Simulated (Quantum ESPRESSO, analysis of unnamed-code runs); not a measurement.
# YOF (P4/nmm):V_O, the line between charges +1/0 (Quantum ESPRESSO), part 2 of 2

How strongly does a change of charge (+1/0) at V_O couple to the lattice of YOF (P4/nmm)? Model: a cell of 48 host atoms with 1 O taken out.

Quantum ESPRESSO 7.5; Quantum ESPRESSO plane-wave DFT, LDA, GBRV 1.5 LDA potentials; two charge states of a defect supercell and the line between their minima.

So far: The starting structure; Relaxation at charge +1.

## (3) Relaxation at charge 0

Level of this step: Quantum ESPRESSO plane-wave DFT, LDA, GBRV 1.5 LDA potentials; relaxation of all atoms of a defect supercell at fixed charge in a uniform background (Quantum ESPRESSO).

The state with one electron more starts from the ideal cell with other random displacements.

Contents of pw.in:

```
&CONTROL
  calculation = 'relax'
  prefix = 'pwscf'
  outdir = './tmp'
  pseudo_dir = './pseudo'
  tprnfor = .true.
  disk_io = 'low'
  nstep = 90
  forc_conv_thr = 0.00047
  etot_conv_thr = 0.0001
/
&SYSTEM
  ibrav = 0
  A = 7.54225329
  nat = 47
  ntyp = 3
  ecutwfc = 45
  ecutrho = 360
  nbnd = 197
  occupations = 'smearing'
  smearing = 'fd'
  degauss = 0.00073499
  nosym = .true.
/
&ELECTRONS
  conv_thr = 5d-08
  electron_maxstep = 100
  mixing_beta = 0.5
/
&IONS
  ion_dynamics = 'bfgs'
/
ATOMIC_SPECIES
Y     88.9058 y_lda_v1.4.uspp.F.UPF
O     15.9990 o_lda_v1.2.uspp.F.UPF
F     18.9984 f_lda_v1.4.uspp.F.UPF
CELL_PARAMETERS alat
   1.0000000005    0.0000000000    0.0000000000
   0.0000000000    1.0000000005    0.0000000000
   0.0000000000    0.0000000000    1.4201780488
ATOMIC_POSITIONS alat
Y      0.2492109386    0.0014100566    0.5085857677
Y     -0.0011170968    0.2461695739    0.2031665544
[... 16 atom lines left out ...]
Y      0.2503161505    0.4975653035    1.2206836259
[... 2 atom lines left out ...]
O      0.2521382805    0.7487762950    1.0675480982
[... 9 atom lines left out ...]
Y      0.5033869934    0.2520078187    0.9136578889
[... 1 atom line left out ...]
O      0.7461288409    0.2507217100    1.0623185175
[... 8 atom lines left out ...]
Y      0.7506234086    0.4997229619    1.2164390052
Y      0.5005468514    0.7464731815    0.9160493019
[... 2 atom lines left out ...]
F      0.4996402010    0.4952658720    0.7110792656
K_POINTS gamma
```

On the command line:

```
> OMP_NUM_THREADS=1 mpirun -n 4 pw.x -in pw.in > pw.out
```

Log:

```text
[shortened: banners, details of potentials and solvers, and blank lines are left out]
[banner, memory and clock lines left out]
     gamma-point specific algorithms are used
     one sub-group per band group will be used
     bravais-lattice index     =            0
     lattice parameter (alat)  =      14.2528  a.u.
     unit-cell volume          =    4111.9018 (a.u.)^3
     number of atoms/cell      =           47
     number of atomic types    =            3
     number of electrons       =       378.00
     number of Kohn-Sham states=          197
     kinetic-energy cutoff     =      45.0000  Ry
     charge density cutoff     =     360.0000  Ry
     scf convergence threshold =      5.0E-08
     mixing beta               =       0.5000
     number of iterations used =            8  plain     mixing
     energy convergence thresh.=      1.0E-04
     force convergence thresh. =      4.7E-04
     Exchange-correlation=  SLA  PZ   NOGX NOGC
                           (   1   1   0   0   0   0   0)
     nstep                     =           90
     crystal axes: (cart. coord. in units of alat)
               a(1) = (   1.000000   0.000000   0.000000 )
               a(2) = (   0.000000   1.000000   0.000000 )
               a(3) = (   0.000000   0.000000   1.420178 )
     PseudoPot. # 1 for Y  read from file:
     y_lda_v1.4.uspp.F.UPF
     Pseudo is Ultrasoft + core correction, Zval = 11.0
[...]
PseudoPot. # 2 for O  read from file:
     o_lda_v1.2.uspp.F.UPF
     Pseudo is Ultrasoft + core correction, Zval =  6.0
[...]
PseudoPot. # 3 for F  read from file:
     f_lda_v1.4.uspp.F.UPF
[...]
Total force =     0.001990     Total SCF correction =     0.000037
[...]
number of scf cycles    =  14
     number of bfgs steps    =  13
     energy             old  =   -2755.0963074879 Ry
     energy             new  =   -2755.0963168378 Ry
     CASE: energy            _new < energy            _old
     new trust radius        =       0.0018538508 bohr
[...]
ATOMIC_POSITIONS (alat)
Y                0.2495720908       -0.0004635224        0.5067476013
[...]
Self-consistent Calculation
     iteration #  1     ecut=    45.00 Ry     beta= 0.50
     total energy              =   -2755.09632145 Ry
     estimated scf accuracy    <       0.00000284 Ry
     iteration #  2     ecut=    45.00 Ry     beta= 0.50
[...]
total energy              =   -2755.09632186 Ry
     estimated scf accuracy    <          1.2E-09 Ry
     iteration #  6     ecut=    45.00 Ry     beta= 0.50
[...]
k = 0.0000 0.0000 0.0000 ( 10476 PWs)   bands (ev):
   -30.9997 -30.9515 -30.9507 -30.9495 -30.8936 -30.8431 -30.8284 -30.8275
[...]
the Fermi energy is    12.8214 ev
!    total energy              =   -2755.09632186 Ry
     estimated scf accuracy    <          1.6E-10 Ry
[...]
convergence has been achieved in   6 iterations
     Forces acting on atoms (cartesian axes, Ry/au):
     atom    1 type  1   force =     0.00007903   -0.00013966    0.00004439
[...]
Total force =     0.001655     Total SCF correction =     0.000031
[...]
bfgs converged in  15 scf cycles and  14 bfgs steps
[...]
End of BFGS Geometry Optimization
     Final energy             =   -2755.0963218617 Ry
[...]
ATOMIC_POSITIONS (alat)
Y                0.2495720908       -0.0004635224        0.5067476013
```

The steps of the relaxation:

```tsv
step	energy less that of the first step (eV)
0	0.0000
1	-0.1391
2	-0.2092
3	-0.2353
4	-0.2419
5	-0.2485
6	-0.2521
7	-0.2535
8	-0.2547
9	-0.2553
10	-0.2557
11	-0.2559
12	-0.2561
13	-0.2562
14	-0.2563
```

The atoms that moved most (Å):

```tsv
atom	dx	dy	dz	length
O10	0.058	0.039	-0.013	0.071
F36	-0.005	0.027	-0.044	0.052
Y20	0.018	-0.046	0.001	0.049
Y44	-0.004	0.035	-0.033	0.049
Y32	-0.026	-0.034	-0.016	0.046
O45	0.002	-0.045	-0.004	0.045
F41	0.014	0.027	0.029	0.042
F47	0.001	0.029	0.029	0.042
```

Levels next to the filling edge at the end (bands from 1, the run's own zero):

```tsv
spin	band	energy (eV)	filled by count
both	185	8.361	yes
both	186	8.362	yes
both	187	8.529	yes
both	188	8.529	yes
both	189	11.871	yes
both	190	13.569	no
both	191	13.569	no
both	192	13.811	no
both	193	13.870	no
both	194	14.056	no
```

First to last step the energy falls by 0.256 eV; the largest move, 0.07 Å, is that of O10.

## (4) Single points along the line

The straight line between the two minima reduces the change of structure to one coordinate; points past both ends test how harmonic the wells are.

R(λ) = R₀ + λ (R₁ − R₀), centre of mass held: λ = 0 is the minimum of charge 0, λ = 1 that of charge +1. One of the runs, charge +1 at λ = 0:

Contents of pw.in:

```
&CONTROL
  calculation = 'scf'
  prefix = 'pwscf'
  outdir = './tmp'
  pseudo_dir = './pseudo'
  tprnfor = .true.
  disk_io = 'low'
/
&SYSTEM
  ibrav = 0
  A = 7.54225329
  nat = 47
  ntyp = 3
  ecutwfc = 45
  ecutrho = 360
  nbnd = 197
  occupations = 'smearing'
  smearing = 'fd'
  degauss = 0.00073499
  nspin = 2
  starting_magnetization(1) = 0.0455
  starting_magnetization(2) = 0.0833
  starting_magnetization(3) = 0.0714
  tot_magnetization = 1
  tot_charge = 1
  nosym = .true.
/
&ELECTRONS
  conv_thr = 5d-08
  electron_maxstep = 100
  mixing_beta = 0.3
  startingpot = 'file'
  startingwfc = 'file'
/
ATOMIC_SPECIES
Y     88.9058 y_lda_v1.4.uspp.F.UPF
O     15.9990 o_lda_v1.2.uspp.F.UPF
F     18.9984 f_lda_v1.4.uspp.F.UPF
CELL_PARAMETERS alat
   1.0000000005    0.0000000000    0.0000000000
   0.0000000000    1.0000000005    0.0000000000
   0.0000000000    0.0000000000    1.4201780488
ATOMIC_POSITIONS alat
Y      0.2495720908   -0.0004635224    0.5067476013
Y     -0.0003953881    0.2495019771    0.2043657495
[... 16 atom lines left out ...]
Y      0.2481063353    0.4994071667    1.2198584036
[... 2 atom lines left out ...]
O      0.2534872102    0.7455817992    1.0656549252
[... 9 atom lines left out ...]
Y      0.4999103007    0.2475618018    0.9114984018
[... 10 atom lines left out ...]
Y      0.7516746544    0.4993335693    1.2197562816
Y      0.4999821477    0.7511268170    0.9116411399
O      0.7464454712    0.7456657445    1.0656320719
[... 1 atom line left out ...]
F      0.4997171289    0.4991594021    0.7149703143
K_POINTS gamma
```

Log:

```text
[shortened: banners, details of potentials and solvers, and blank lines are left out]
[banner, memory and clock lines left out]
     gamma-point specific algorithms are used
     one sub-group per band group will be used
     bravais-lattice index     =            0
     lattice parameter (alat)  =      14.2528  a.u.
     unit-cell volume          =    4111.9018 (a.u.)^3
     number of atoms/cell      =           47
     number of atomic types    =            3
     number of electrons       =       377.00 (up: 189.00, down: 188.00)
     number of Kohn-Sham states=          197
     kinetic-energy cutoff     =      45.0000  Ry
     charge density cutoff     =     360.0000  Ry
     scf convergence threshold =      5.0E-08
     mixing beta               =       0.3000
     number of iterations used =            8  plain     mixing
     Exchange-correlation=  SLA  PZ   NOGX NOGC
                           (   1   1   0   0   0   0   0)
     crystal axes: (cart. coord. in units of alat)
[...]
total energy              =   -2756.11783304 Ry
     estimated scf accuracy    <       7.54489475 Ry
     total magnetization       =     1.00 Bohr mag/cell
[...]
iteration # 12     ecut=    45.00 Ry     beta= 0.30
[...]
k = 0.0000 0.0000 0.0000 ( 10476 PWs)   bands (ev):
   -31.5604 -31.5243 -31.5223 -31.5217 -31.1138 -31.0745 -31.0738 -31.0726
[...]
k = 0.0000 0.0000 0.0000 ( 10476 PWs)   bands (ev):
   -31.5177 -31.4822 -31.4802 -31.4798 -31.1129 -31.0738 -31.0731 -31.0719
[...]
the spin up/dw Fermi energies are    11.4103    9.9746 ev
!    total energy              =   -2755.94356608 Ry
     estimated scf accuracy    <       0.00000004 Ry
[...]
total magnetization       =     1.00 Bohr mag/cell
     absolute magnetization    =     1.02 Bohr mag/cell
     convergence has been achieved in  12 iterations
     Forces acting on atoms (cartesian axes, Ry/au):
     atom    1 type  1   force =    -0.00540433   -0.00011753   -0.01365436
[...]
Total force =     0.169887     Total SCF correction =     0.000735
```

Energies over each state's relaxed minimum (eV):

```tsv
λ	Q (amu½ Å)	charge +1	charge 0
-0.4	-0.671	0.8932	0.0690
0	0.000	0.4520	0.0000
0.5	0.839	0.1114	0.1041
1	1.678	0.0000	0.3951
1.4	2.349	0.0703	0.7401
```

## (5) Configuration-coordinate diagram

Each curve is fitted by a parabola E = ½ Ω² Q² through its minimum; S = relaxation energy / ħΩ.

ΔQ = 1.678 amu½ Å, ΔR = 0.233 Å, modal mass 52.0 amu.

```tsv
state	ħΩ (meV)	relaxation energy (eV)	S	largest miss (meV)
charge +1	36.8	0.452	12.30	2.8
charge 0	33.7	0.395	11.73	13.1
```

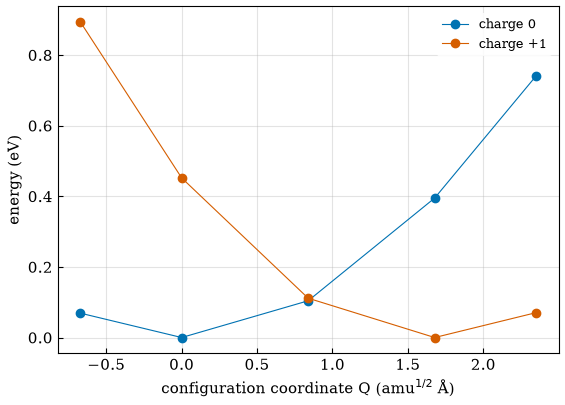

The computed points of both states, each from its own minimum.

## (6) Summary of results

- ΔQ: 1.68 amu½ Å
- relaxation energy of charge plus 1: 0.45 eV
- relaxation energy of charge 0: 0.40 eV
- Huang–Rhys factor of charge 0: 11.7

What this shows: The change of charge moves the atoms by ΔQ = 1.68 amu½ Å, and the cell's lattice takes up 0.45 eV (charge +1) and 0.40 eV (charge 0). From the minimum of charge 0 to that of charge +1 the largest moves are 0.06 to 0.08 Å, by 4 Y, 2 F and 3 O atoms, 2.2 to 2.6 Å from the defect's centre. These are differences at fixed charge from uncorrected cell energies; ions beyond the cell can't answer, so in an ionic host they are too small. No level is placed here, since that needs the host's edges and a correction. Limits: one start from small random displacements, which can miss a deeper distorted minimum; one cell of 47 atoms at the zone centre, images 7.5 Å apart; that one point can miss the host's band edges, so a level near an edge may be bound by the sampling alone; LDA makes the gap too small and tends to spread out bound carriers.

[Logs are printed without paths, hosts, clocks, repeated set-up lines and the standing remarks that a program may print on its own settings, such as how far it seeks lower states.]

[Hosts, paths, dates, database ids (printed as entryN), source tags and the programs' standing remarks are cut or masked in the printed files.]
